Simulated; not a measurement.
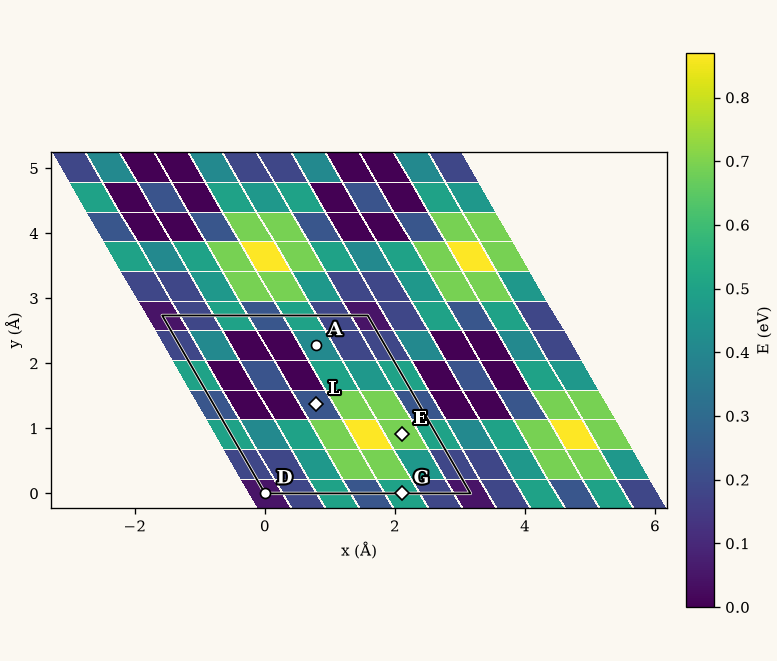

C on a two-dimensional sheet of WS₂ (1H type) (3 atoms of substrate and one adsorbate in a 1 × 1 cell). 
- C is moved over the surface cell; relaxed at each place: the height of the adsorbate's atoms; substrate rigid; the origin of the map has the adsorbate above S3.
- Places are given modulo a cell vector. The map is drawn in real space over the plane of the surface.
- The scan uses a 6 × 6 grid; 10 points were computed and 26 follow by symmetry.
- Energies: eV, counted from the lowest grid point.
- Energies and slopes of some neighbouring points disagree (a jump in structure or state, or too coarse a mesh). The magnetic moment jumps between some neighbouring points. With one adsorbate in each 1 × 1 cell, its nearest image is 3.2 Å away, so neighbouring adsorbates interact.
- Level of theory: DFT PBE+D3(BJ), scalar-relativistic, plane waves, PAW. Settings: cutoff 420 eV, k-mesh 9×9×1, gaussian smearing 0.05 eV, spin-polarised.

Drawn: one coloured cell a grid point, the outline of one cell of the 2 × 2 shown, lettered points.

Rank the lettered points by energy, lowest first.

D (0.045 eV), L (0.23 eV), A (0.41 eV), G (0.50 eV), E (0.69 eV).

Timing: the run behind this (4 atoms in its input) took 21 min on one thread of Arm Neoverse V1. Command: `dft run input.yaml --threads 1 --pin off --max-ram 3072MiB --backend cpu --events-out ev --progress --plain --runs-dir out`. The host was shared with other jobs. The program was a development build.
